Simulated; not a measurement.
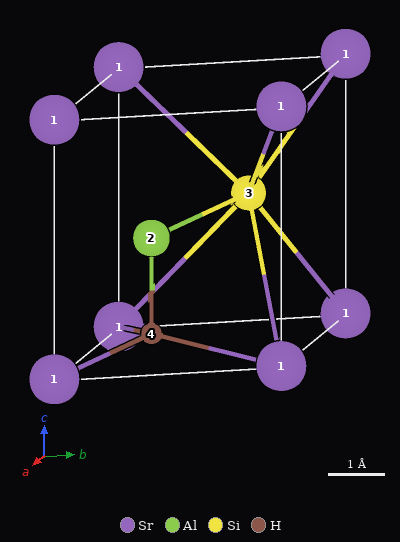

*The structure (ball-and-stick view of the cell of the calculation, seen slightly off an axis; atoms are numbered from 1 in the order of the input). An atom can appear more than once, as a periodic image.*

**Run report: SrAlSiH, phonon calculation**

The run: phonon calculation of SrAlSiH (4 atoms in the cell). Method and program: DFT, PBEsol, PAW with the program's default frozen-core files, scalar-relativistic; harmonic phonons by finite displacements, no spin polarisation.

The structure derives from a Materials Project entry. It belongs to a series of runs on one base structure; here: volume scaled by 0.985, PAW files. Figures and captions count atoms from 1; the log counts them from 0 in places.

**Log**
```
Engine: dft, aarch64-unknown-linux-gnu
Pseudopotentials: kind: paw
Pseudopotential: Sr, paw, valence charge 10, recommended cutoff 420 eV (normal), Sr.paw
Pseudopotential: Al, paw, valence charge 3, recommended cutoff 420 eV (normal), Al.paw
Pseudopotential: Si, paw, valence charge 4, recommended cutoff 420 eV (normal), Si.paw
Pseudopotential: H, paw, valence charge 1, recommended cutoff 420 eV (normal), H.paw
Functional definition: PBEsol
  exchange = pbesol_x
  correlation = pbesol_c
Crystal: 4 atoms, lattice volume = 72.441 Å³
Basis set: ecut = 420 eV, 1401 PW (Γ), exchange–correlation on 60×60×64 points (8 copies of the dense FFT grid, shifted against one another)
Bands: 13, of which v1, the nominal top of the filled ones, is band 9 counted from 1 (8 counted from 0)
Symmetry: 6 space group operations
k-points: 24 of 144 (time reversal used)
Non-local potential: Sr, projectors of the file, l = 0: 3, l = 1: 2, l = 2: 2
Non-local potential: Al, projectors of the file, l = 0: 2, l = 1: 2, l = 2: 1
Non-local potential: Si, projectors of the file, l = 0: 2, l = 1: 2, l = 2: 2
Non-local potential: H, projectors of the file, l = 0: 2, l = 1: 1
PAW form: soft (Blöchl's): semilocal exchange-correlation on the pseudo side does not see the compensation charge
PAW frozen core: Sr, regenerated for the run's functional, and the local potential with it (the file was generated under x = pbe(κ = 0.804, μ = 0.2195149727645171), c = pbe(β = 0.06672455060314922))
PAW frozen core: Al, regenerated for the run's functional, and the local potential with it (the file was generated under x = pbe(κ = 0.804, μ = 0.2195149727645171), c = pbe(β = 0.06672455060314922))
PAW frozen core: Si, regenerated for the run's functional, and the local potential with it (the file was generated under x = pbe(κ = 0.804, μ = 0.2195149727645171), c = pbe(β = 0.06672455060314922))
PAW one-centre angular grid: Sr, 110 points (default); XC on 64 Gauss nodes
PAW one-centre angular grid: Al, 110 points (default); XC on 64 Gauss nodes
PAW one-centre angular grid: Si, 110 points (default); XC on 64 Gauss nodes
PAW one-centre angular grid: H, 110 points (default); XC on 64 Gauss nodes
Initial density: superposition of atomic densities (neutral atoms: chi_scale 0, normalization atom), corrected by the library's trained network
Initial wavefunctions: pseudopotential atomic-orbital guess
Functional: x = pbesol(κ = 0.804, μ = 0.12345679012345678), c = pbesol(β = 0.046)
SCF iter   1: F=—  HF=-4655.749505 eV  |F-HF|=—  |Δ(HF+E_count)|=         —  Δρ=4.91e-3  dr2=2.07e-2  ethr=1.77e-3  ⟨swp⟩=5.1  Hψ=1861  notcnv=0  defer=19
preconditioner: auto → none  [insulator: Δε(μ)=0.459 eV  Ē_g=11.808 eV  n_scr=8 (ndim 8)  ℏωp=17.5 eV  f_vac=0.000  ε∞_Penn≈3.2]
SCF iter   2: F=—  HF=-4655.743448 eV  |F-HF|=—  |Δ(HF+E_count)|=   6.06e-3  Δρ=1.61e-3  dr2=1.56e-3  ethr=1.15e-4  ⟨swp⟩=2.6  Hψ=678  notcnv=0  defer=46
SCF iter   3: F=—  HF=-4655.743173 eV  |F-HF|=—  |Δ(HF+E_count)|=   2.74e-4  Δρ=4.18e-4  dr2=1.47e-4  ethr=8.66e-6  ⟨swp⟩=2.1  Hψ=451  notcnv=0  defer=46
SCF iter   4: F=—  HF=-4655.743156 eV  |F-HF|=—  |Δ(HF+E_count)|=   1.74e-5  Δρ=1.26e-4  dr2=1.07e-5  ethr=8.19e-7  ⟨swp⟩=2.1  Hψ=433  notcnv=0  defer=28
SCF iter   5: F=—  HF=-4655.743086 eV  |F-HF|=—  |Δ(HF+E_count)|=   6.98e-5  Δρ=2.83e-5  dr2=8.77e-7  ethr=5.93e-8  ⟨swp⟩=2.2  Hψ=492  notcnv=0  defer=15
SCF iter   6: F=—  HF=-4655.743090 eV  |F-HF|=—  |Δ(HF+E_count)|=   3.62e-6  Δρ=7.62e-6  dr2=3.96e-8  ethr=4.87e-9  ⟨swp⟩=2.3  Hψ=496  notcnv=0  defer=6
SCF iter   7: F=—  HF=-4655.743090 eV  |F-HF|=—  |Δ(HF+E_count)|=   3.01e-9  Δρ=2.22e-6  dr2=3.40e-9  ethr=2.20e-10  ⟨swp⟩=2.7  Hψ=518  notcnv=0  defer=6
SCF iter   8: F=—  HF=-4655.743090 eV  |F-HF|=—  |Δ(HF+E_count)|=  2.19e-10  Δρ=7.12e-7  dr2=1.67e-10  ethr=1.89e-11  ⟨swp⟩=2.5  Hψ=476  notcnv=0  defer=6
SCF iter   9: F=-4655.743090 eV  HF=-4655.743090 eV  |F-HF|=9.09e-13  |Δ(HF+E_count)|=  9.82e-11  Δρ=1.08e-7  dr2=5.92e-12  ethr=1.00e-12  ⟨swp⟩=7.9  Hψ=2039  notcnv=0
SCF 1 converged in 9 iterations: F = -4655.743090 eV  dr2 = 5.92e-12
  greatest PAW one-centre occupation: 0.986 electrons in one spin orbital (limit 2), on the Sr atom at site 0 (counted from 0), in its partial waves of l = 0
Symmetry: 2 space group operations
k-points: 47 of 144 (time reversal used)
Initial density: handed on by an earlier stage of this run
Initial wavefunctions: those handed on with the density
iter 1 solved again at ethr=1.07e-7 eV; its pass at ethr=3.10e-3 eV (dr2=1.92e-5 eV) is discarded
SCF iter   1: F=—  HF=-4655.743149 eV  |F-HF|=—  |Δ(HF+E_count)|=         —  Δρ=7.91e-5  dr2=9.07e-6  ethr=1.07e-7  ⟨swp⟩=3.0  Hψ=3990  notcnv=0  defer=92
preconditioner: auto → none  [insulator: Δε(μ)=0.505 eV  Ē_g=11.816 eV  n_scr=8 (ndim 8)  ℏωp=17.5 eV  f_vac=0.000  ε∞_Penn≈3.2]
SCF iter   2: F=—  HF=-4655.743077 eV  |F-HF|=—  |Δ(HF+E_count)|=   7.19e-5  Δρ=3.39e-5  dr2=9.37e-7  ethr=5.04e-8  ⟨swp⟩=2.2  Hψ=952  notcnv=0  defer=72
SCF iter   3: F=—  HF=-4655.743077 eV  |F-HF|=—  |Δ(HF+E_count)|=   5.86e-7  Δρ=1.61e-5  dr2=8.97e-8  ethr=5.21e-9  ⟨swp⟩=2.6  Hψ=966  notcnv=0  defer=25
SCF iter   4: F=—  HF=-4655.743077 eV  |F-HF|=—  |Δ(HF+E_count)|=   1.35e-8  Δρ=3.48e-6  dr2=5.47e-9  ethr=4.99e-10  ⟨swp⟩=2.4  Hψ=1034  notcnv=0  defer=25
SCF iter   5: F=—  HF=-4655.743077 eV  |F-HF|=—  |Δ(HF+E_count)|=  2.17e-10  Δρ=6.21e-7  dr2=1.48e-10  ethr=3.04e-11  ⟨swp⟩=2.8  Hψ=1022  notcnv=0  defer=25
SCF iter   6: F=—  HF=-4655.743077 eV  |F-HF|=—  |Δ(HF+E_count)|=  1.60e-10  Δρ=1.39e-7  dr2=1.51e-11  ethr=1.00e-12  ⟨swp⟩=2.8  Hψ=1037  notcnv=0  defer=25
SCF iter   7: F=-4655.743077 eV  HF=-4655.743077 eV  |F-HF|=2.73e-12  |Δ(HF+E_count)|=  5.46e-12  Δρ=4.26e-8  dr2=1.86e-12  ethr=1.00e-12  ⟨swp⟩=6.4  Hψ=2746  notcnv=0
SCF 2 converged in 7 iterations: F = -4655.743077 eV  dr2 = 1.86e-12
iter 1 solved again at ethr=1.16e-11 eV; its pass at ethr=3.10e-3 eV (dr2=2.09e-9 eV) is discarded
SCF iter   1: F=—  HF=-4655.743146 eV  |F-HF|=—  |Δ(HF+E_count)|=         —  Δρ=1.65e-6  dr2=7.57e-10  ethr=1.16e-11  ⟨swp⟩=3.0  Hψ=3910  notcnv=0  defer=47
preconditioner: auto → none  [insulator: Δε(μ)=0.496 eV  Ē_g=11.815 eV  n_scr=8 (ndim 8)  ℏωp=17.5 eV  f_vac=0.000  ε∞_Penn≈3.2]
SCF iter   2: F=—  HF=-4655.743077 eV  |F-HF|=—  |Δ(HF+E_count)|=   6.90e-5  Δρ=8.23e-7  dr2=2.04e-10  ethr=4.21e-12  ⟨swp⟩=3.0  Hψ=1263  notcnv=0  defer=47
SCF iter   3: F=—  HF=-4655.743077 eV  |F-HF|=—  |Δ(HF+E_count)|=  2.55e-11  Δρ=5.22e-7  dr2=6.65e-11  ethr=1.13e-12  ⟨swp⟩=1.1  Hψ=616  notcnv=0  defer=47
SCF iter   4: F=-4655.743077 eV  HF=-4655.743077 eV  |F-HF|=3.64e-12  |Δ(HF+E_count)|=  3.73e-11  Δρ=9.10e-8  dr2=4.57e-12  ethr=1.00e-12  ⟨swp⟩=5.0  Hψ=2927  notcnv=0
SCF 3 converged in 4 iterations: F = -4655.743077 eV  dr2 = 4.57e-12
iter 1 solved again at ethr=4.56e-8 eV; its pass at ethr=3.10e-3 eV (dr2=8.21e-6 eV) is discarded
SCF iter   1: F=—  HF=-4655.743139 eV  |F-HF|=—  |Δ(HF+E_count)|=         —  Δρ=9.22e-5  dr2=1.09e-5  ethr=4.56e-8  ⟨swp⟩=2.2  Hψ=3335  notcnv=0  defer=48
preconditioner: auto → none  [insulator: Δε(μ)=0.498 eV  Ē_g=11.815 eV  n_scr=8 (ndim 8)  ℏωp=17.5 eV  f_vac=0.000  ε∞_Penn≈3.2]
SCF iter   2: F=—  HF=-4655.743068 eV  |F-HF|=—  |Δ(HF+E_count)|=   7.12e-5  Δρ=3.57e-5  dr2=8.00e-7  ethr=4.56e-8  ⟨swp⟩=2.0  Hψ=832  notcnv=0  defer=45
SCF iter   3: F=—  HF=-4655.743065 eV  |F-HF|=—  |Δ(HF+E_count)|=   3.09e-6  Δρ=1.56e-5  dr2=1.50e-7  ethr=4.44e-9  ⟨swp⟩=2.7  Hψ=980  notcnv=0  defer=10
SCF iter   4: F=—  HF=-4655.743065 eV  |F-HF|=—  |Δ(HF+E_count)|=   1.58e-8  Δρ=3.69e-6  dr2=1.57e-8  ethr=8.33e-10  ⟨swp⟩=2.5  Hψ=834  notcnv=0  defer=10
SCF iter   5: F=—  HF=-4655.743065 eV  |F-HF|=—  |Δ(HF+E_count)|=   3.61e-9  Δρ=4.80e-7  dr2=1.03e-10  ethr=8.74e-11  ⟨swp⟩=2.4  Hψ=869  notcnv=0  defer=10
SCF iter   6: F=—  HF=-4655.743065 eV  |F-HF|=—  |Δ(HF+E_count)|=  3.27e-11  Δρ=1.48e-7  dr2=1.84e-11  ethr=1.00e-12  ⟨swp⟩=7.0  Hψ=3101  notcnv=0
SCF iter   7: F=-4655.743065 eV  HF=-4655.743065 eV  |F-HF|=2.73e-12  |Δ(HF+E_count)|=  1.82e-12  Δρ=3.86e-8  dr2=9.39e-13  ethr=1.00e-12  ⟨swp⟩=6.3  Hψ=2742  notcnv=0
SCF 4 converged in 7 iterations: F = -4655.743065 eV  dr2 = 9.39e-13
iter 1 solved again at ethr=2.89e-12 eV; its pass at ethr=3.10e-3 eV (dr2=5.20e-10 eV) is discarded
SCF iter   1: F=—  HF=-4655.743135 eV  |F-HF|=—  |Δ(HF+E_count)|=         —  Δρ=1.50e-6  dr2=6.46e-10  ethr=2.89e-12  ⟨swp⟩=3.0  Hψ=3632  notcnv=0  defer=47
preconditioner: auto → none  [insulator: Δε(μ)=0.503 eV  Ē_g=11.816 eV  n_scr=8 (ndim 8)  ℏωp=17.5 eV  f_vac=0.000  ε∞_Penn≈3.2]
SCF iter   2: F=—  HF=-4655.743065 eV  |F-HF|=—  |Δ(HF+E_count)|=   7.01e-5  Δρ=8.03e-7  dr2=2.20e-10  ethr=2.89e-12  ⟨swp⟩=3.0  Hψ=1266  notcnv=0  defer=47
SCF iter   3: F=—  HF=-4655.743065 eV  |F-HF|=—  |Δ(HF+E_count)|=  1.73e-11  Δρ=5.14e-7  dr2=7.26e-11  ethr=1.22e-12  ⟨swp⟩=1.2  Hψ=620  notcnv=0  defer=47
SCF iter   4: F=—  HF=-4655.743065 eV  |F-HF|=—  |Δ(HF+E_count)|=  3.55e-11  Δρ=1.09e-7  dr2=8.60e-12  ethr=1.00e-12  ⟨swp⟩=1.0  Hψ=611  notcnv=0  defer=47
SCF iter   5: F=-4655.743065 eV  HF=-4655.743065 eV  |F-HF|=9.09e-13  |Δ(HF+E_count)|=    0.00e0  Δρ=4.36e-8  dr2=5.80e-13  ethr=1.00e-12  ⟨swp⟩=6.0  Hψ=2677  notcnv=0
SCF 5 converged in 5 iterations: F = -4655.743065 eV  dr2 = 5.80e-13
iter 1 solved again at ethr=3.95e-8 eV; its pass at ethr=3.10e-3 eV (dr2=7.11e-6 eV) is discarded
SCF iter   1: F=—  HF=-4655.743154 eV  |F-HF|=—  |Δ(HF+E_count)|=         —  Δρ=1.20e-4  dr2=8.86e-6  ethr=3.95e-8  ⟨swp⟩=2.0  Hψ=3242  notcnv=0  defer=47
preconditioner: auto → none  [insulator: Δε(μ)=0.502 eV  Ē_g=11.816 eV  n_scr=8 (ndim 8)  ℏωp=17.5 eV  f_vac=0.000  ε∞_Penn≈3.2]
SCF iter   2: F=—  HF=-4655.743082 eV  |F-HF|=—  |Δ(HF+E_count)|=   7.19e-5  Δρ=4.90e-5  dr2=1.13e-6  ethr=3.95e-8  ⟨swp⟩=2.2  Hψ=766  notcnv=0  defer=46
SCF iter   3: F=—  HF=-4655.743079 eV  |F-HF|=—  |Δ(HF+E_count)|=   3.04e-6  Δρ=1.12e-5  dr2=1.27e-7  ethr=6.28e-9  ⟨swp⟩=2.4  Hψ=892  notcnv=0  defer=14
SCF iter   4: F=—  HF=-4655.743079 eV  |F-HF|=—  |Δ(HF+E_count)|=   3.30e-8  Δρ=3.27e-6  dr2=6.27e-9  ethr=7.07e-10  ⟨swp⟩=2.7  Hψ=930  notcnv=0  defer=14
SCF iter   5: F=—  HF=-4655.743079 eV  |F-HF|=—  |Δ(HF+E_count)|=  8.80e-10  Δρ=7.35e-7  dr2=2.80e-10  ethr=3.48e-11  ⟨swp⟩=2.6  Hψ=920  notcnv=0  defer=14
SCF iter   6: F=—  HF=-4655.743079 eV  |F-HF|=—  |Δ(HF+E_count)|=  1.64e-11  Δρ=1.85e-7  dr2=2.42e-11  ethr=1.56e-12  ⟨swp⟩=2.5  Hψ=946  notcnv=0  defer=14
SCF iter   7: F=-4655.743079 eV  HF=-4655.743079 eV  |F-HF|=9.09e-13  |Δ(HF+E_count)|=  4.55e-12  Δρ=6.27e-8  dr2=1.39e-12  ethr=1.00e-12  ⟨swp⟩=6.0  Hψ=2730  notcnv=0
SCF 6 converged in 7 iterations: F = -4655.743079 eV  dr2 = 1.39e-12
iter 1 solved again at ethr=2.52e-12 eV; its pass at ethr=3.10e-3 eV (dr2=4.54e-10 eV) is discarded
SCF iter   1: F=—  HF=-4655.743148 eV  |F-HF|=—  |Δ(HF+E_count)|=         —  Δρ=1.69e-6  dr2=5.72e-10  ethr=2.52e-12  ⟨swp⟩=2.1  Hψ=3537  notcnv=0  defer=47
preconditioner: auto → none  [insulator: Δε(μ)=0.501 eV  Ē_g=11.815 eV  n_scr=8 (ndim 8)  ℏωp=17.5 eV  f_vac=0.000  ε∞_Penn≈3.2]
SCF iter   2: F=—  HF=-4655.743079 eV  |F-HF|=—  |Δ(HF+E_count)|=   6.87e-5  Δρ=1.00e-6  dr2=2.83e-10  ethr=2.52e-12  ⟨swp⟩=3.0  Hψ=1269  notcnv=0  defer=47
SCF iter   3: F=—  HF=-4655.743079 eV  |F-HF|=—  |Δ(HF+E_count)|=  2.82e-11  Δρ=6.35e-7  dr2=9.29e-11  ethr=1.57e-12  ⟨swp⟩=1.1  Hψ=618  notcnv=0  defer=47
SCF iter   4: F=—  HF=-4655.743079 eV  |F-HF|=—  |Δ(HF+E_count)|=  4.64e-11  Δρ=1.18e-7  dr2=7.99e-12  ethr=1.00e-12  ⟨swp⟩=1.0  Hψ=611  notcnv=0  defer=47
SCF iter   5: F=-4655.743079 eV  HF=-4655.743079 eV  |F-HF|=9.09e-13  |Δ(HF+E_count)|=  9.09e-13  Δρ=2.93e-8  dr2=3.95e-13  ethr=1.00e-12  ⟨swp⟩=6.0  Hψ=2677  notcnv=0
SCF 7 converged in 5 iterations: F = -4655.743079 eV  dr2 = 3.95e-13
iter 1 solved again at ethr=2.24e-8 eV; its pass at ethr=3.10e-3 eV (dr2=4.02e-6 eV) is discarded
SCF iter   1: F=—  HF=-4655.743131 eV  |F-HF|=—  |Δ(HF+E_count)|=         —  Δρ=8.09e-5  dr2=4.95e-6  ethr=2.24e-8  ⟨swp⟩=2.0  Hψ=3337  notcnv=0  defer=47
SCF iter   2: F=—  HF=-4655.743062 eV  |F-HF|=—  |Δ(HF+E_count)|=   6.92e-5  Δρ=3.22e-5  dr2=5.96e-7  ethr=2.24e-8  ⟨swp⟩=2.0  Hψ=824  notcnv=0  defer=46
SCF iter   3: F=—  HF=-4655.743061 eV  |F-HF|=—  |Δ(HF+E_count)|=   1.45e-6  Δρ=1.18e-5  dr2=1.14e-7  ethr=3.31e-9  ⟨swp⟩=2.9  Hψ=968  notcnv=0  defer=8
SCF iter   4: F=—  HF=-4655.743061 eV  |F-HF|=—  |Δ(HF+E_count)|=   1.92e-8  Δρ=2.18e-6  dr2=4.00e-9  ethr=6.35e-10  ⟨swp⟩=2.3  Hψ=832  notcnv=0  defer=8
SCF iter   5: F=—  HF=-4655.743061 eV  |F-HF|=—  |Δ(HF+E_count)|=  2.91e-10  Δρ=4.54e-7  dr2=8.94e-11  ethr=2.22e-11  ⟨swp⟩=2.6  Hψ=928  notcnv=0  defer=8
SCF iter   6: F=—  HF=-4655.743061 eV  |F-HF|=—  |Δ(HF+E_count)|=  1.46e-11  Δρ=1.24e-7  dr2=9.55e-12  ethr=1.00e-12  ⟨swp⟩=7.0  Hψ=2993  notcnv=0
SCF iter   7: F=-4655.743061 eV  HF=-4655.743061 eV  |F-HF|=1.82e-12  |Δ(HF+E_count)|=  1.82e-12  Δρ=3.10e-8  dr2=1.22e-12  ethr=1.00e-12  ⟨swp⟩=6.0  Hψ=2678  notcnv=0
SCF 8 converged in 7 iterations: F = -4655.743061 eV  dr2 = 1.22e-12
iter 1 solved again at ethr=3.06e-12 eV; its pass at ethr=3.10e-3 eV (dr2=5.51e-10 eV) is discarded
SCF iter   1: F=—  HF=-4655.743130 eV  |F-HF|=—  |Δ(HF+E_count)|=         —  Δρ=1.49e-6  dr2=5.74e-10  ethr=3.06e-12  ⟨swp⟩=2.7  Hψ=3576  notcnv=0  defer=47
preconditioner: auto → none  [insulator: Δε(μ)=0.504 eV  Ē_g=11.816 eV  n_scr=8 (ndim 8)  ℏωp=17.5 eV  f_vac=0.000  ε∞_Penn≈3.2]
SCF iter   2: F=—  HF=-4655.743061 eV  |F-HF|=—  |Δ(HF+E_count)|=   6.92e-5  Δρ=8.20e-7  dr2=2.32e-10  ethr=3.06e-12  ⟨swp⟩=3.0  Hψ=1264  notcnv=0  defer=47
SCF iter   3: F=—  HF=-4655.743061 eV  |F-HF|=—  |Δ(HF+E_count)|=  1.73e-11  Δρ=5.37e-7  dr2=8.21e-11  ethr=1.29e-12  ⟨swp⟩=1.0  Hψ=612  notcnv=0  defer=47
SCF iter   4: F=—  HF=-4655.743061 eV  |F-HF|=—  |Δ(HF+E_count)|=  3.64e-11  Δρ=1.26e-7  dr2=8.18e-12  ethr=1.00e-12  ⟨swp⟩=1.0  Hψ=611  notcnv=0  defer=47
SCF iter   5: F=-4655.743061 eV  HF=-4655.743061 eV  |F-HF|=1.82e-12  |Δ(HF+E_count)|=  9.09e-13  Δρ=2.20e-8  dr2=4.29e-13  ethr=1.00e-12  ⟨swp⟩=6.0  Hψ=2677  notcnv=0
SCF 9 converged in 5 iterations: F = -4655.743061 eV  dr2 = 4.29e-13
SCF converged after 9 iterations
Free energy (F): -4655.743090 eV
Harris-Foulkes:  -4655.743090 eV  (|F-HF|=9.09e-13)
Internal energy: -4655.743090 eV  (E = F + TS)
E sigma→0 (E₀):  -4655.743090 eV
Fermi energy:    7.362948 eV
--- Per-component energies (eV) ---
  E_band       = -79.386231
  E_kinetic    = 322.970106
  E_local      = -690.445589  (includes V_loc(G=0)·N_el)
  E_nonlocal   = 241.116369
  E_hartree    = 172.699136
  E_xc         = -275.288389
  E_vxc        = -250.014687  (∫ρ·V_xc dr)
  E_paw        = -3598.813264  (= ΣΔE_a)
  E_vpaw       = -48.409485  (= ΣTr[D̂ρ^β])
  E_aug_tail   = -0.001187  (compensation charges beyond the density's cutoff)
  E_ewald      = -828.165320
  E_core_change = 0.185047  (= ΣΔE_core)
  E_smearing   = -0.000000  (= −TS)
  E_closure    = 0.000000  (closes the sum)
  Σ components = -4655.743090   (vs F -4655.743090, Δ=0.00e0)
--- Forces (eV/Å), atoms counted from 1 ---
  atom   1  Sr     0.00000000     0.00000000    -0.00017515
  atom   2  Al    -0.00000000     0.00000000     0.00008681
  atom   3  Si     0.00000000     0.00000000     0.00011238
  atom   4  H      0.00000000    -0.00000000    -0.00002520
  max |Σ_I F_I| component: 1.16e-6 eV/Å
--- Band table (eV; the first three rows and the last of 24) ---
  k-point 0: bands = ["-27.4999", "-9.6746", "-9.4802", "-9.4802", "-2.3145", "2.9841", "5.8972", "6.4663", "6.4663", "8.7639", "10.1586", "10.1586", "11.7378"]
  k-point 1: bands = ["-27.4991", "-9.7228", "-9.4777", "-9.4777", "-1.9717", "2.0872", "6.6501", "6.6619", "6.6619", "9.2147", "9.3257", "9.3257", "10.7758"]
  k-point 2: bands = ["-27.4983", "-9.7697", "-9.4752", "-9.4752", "-1.5188", "1.2551", "6.9093", "6.9093", "7.3629", "8.8937", "8.8937", "9.5103", "9.9162"]
  k-point 23: bands = ["-27.4805", "-9.6895", "-9.6767", "-9.6401", "0.1355", "1.2039", "3.3376", "4.2514", "6.0106", "9.4556", "11.6789", "12.2660", "12.5183"]
--- Phonons: 8 displaced members + reference (amplitude 0.0025 Å, Σ member SCF iterations 47) ---
  symmetry images taken by strict's conditions (phonons.symmetry_images: auto; settled by no image being taken that strict refuses)
  ASR residual: 4.289e-4 → 0.000e0 eV/Å²; symmetrization residual: 1.241e-4 eV/Å²
  largest component of a force at the reference: 1.8e-4 eV/Å
  ASR residual per site (eV/Å²): 2.14e-4 4.29e-4 1.03e-4 4.16e-5
  Γ frequencies (cm⁻¹): 0.00 0.00 0.00 162.93 162.93 171.57 230.37 430.82 430.82 851.18 851.18 1187.12
  density of states and harmonic sums: on the 17×17×13 q-mesh, interpolated from the force constants of a 1×1×1 supercell (no non-analytic term)
  largest difference from the sums on the solved wave vectors: F 4.73e-1 eV, S 7.32e-4 and C_V 2.58e-4 eV/K
  zero-point energy: 0.297968 eV/cell   skipped modes (ω ≤ 0): 3   left out of the sums: 6.65e-5 of the cell's modes: C_V's classical limit lies that fraction below 3 k_B per atom; for a crystal, a wire or a layer, F and S can be off by more, and a phonons.interpolated_qmesh denser along its periods is the remedy for the sampling
```

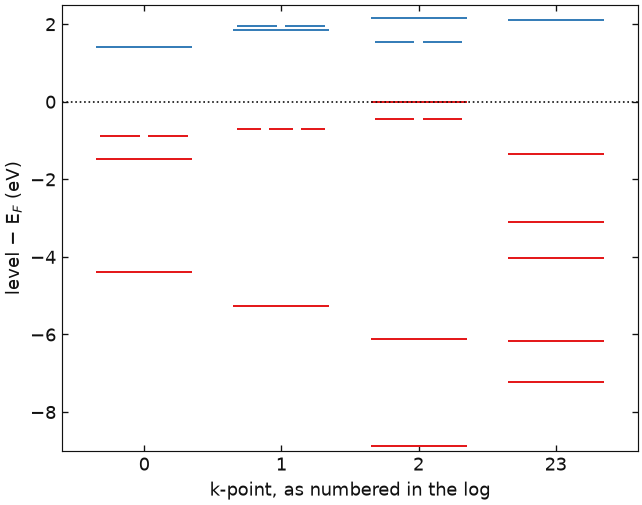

*Kohn–Sham levels near the Fermi level (dotted) at the few k-points that the log prints; levels within 0.02 eV of each other stand side by side.*

Among these points the highest filled and lowest empty levels are 1.40 eV apart; the gap on the full mesh, 0.50 eV, has an edge at a point that isn't printed.

The run was set up as follows.

**Input file**
```yaml
crystal:
  lattice:
    - [4.18500981647, 0.0, 0.0]
    - [-2.09250490824, 3.62432481615, 0.0]
    - [0.0, 0.0, 4.77596818363]
  atoms:
    - { symbol: Sr, position: [0.0, 0.0, 0.006002511231] }
    - { symbol: Al, position: [0.666666666667, 0.333333333333, 0.465602094583] }
    - { symbol: Si, position: [0.333333333333, 0.666666666667, 0.554625781714] }
    - { symbol: H, position: [0.666666666667, 0.333333333333, 0.096769612472] }
kpoints:
  mp_grid: { grid: [6, 6, 4] }
scf:
  occupations: { method: fixed }
hamiltonian:
  xc: pbesol
  pseudopotentials: { kind: paw }
phonons:
  supercell: [1, 1, 1]
```

Command:
```bash
dft run input.yaml --threads 1 --pin off --max-ram 3072MiB --backend cpu --events-out ev --progress --plain --runs-dir out
```

**Results in brief**

| quantity | value |
| --- | --- |
| outcome | converged |
| space group (tolerance 0.01 Å) | P3m1 (156) |
| electrons treated | 18 |
| free energy | −4655.7431 eV |
| Fermi energy | 7.363 eV |
| gap on the k-point mesh | 0.50 eV |
| largest force (length of the vector) | under 0.001 eV/Å |
| hardware | 1 thread of Arm Neoverse V1, 24 GiB of memory available, shared host |
| wall time | 35 s |
| peak memory | 0.36 GiB |
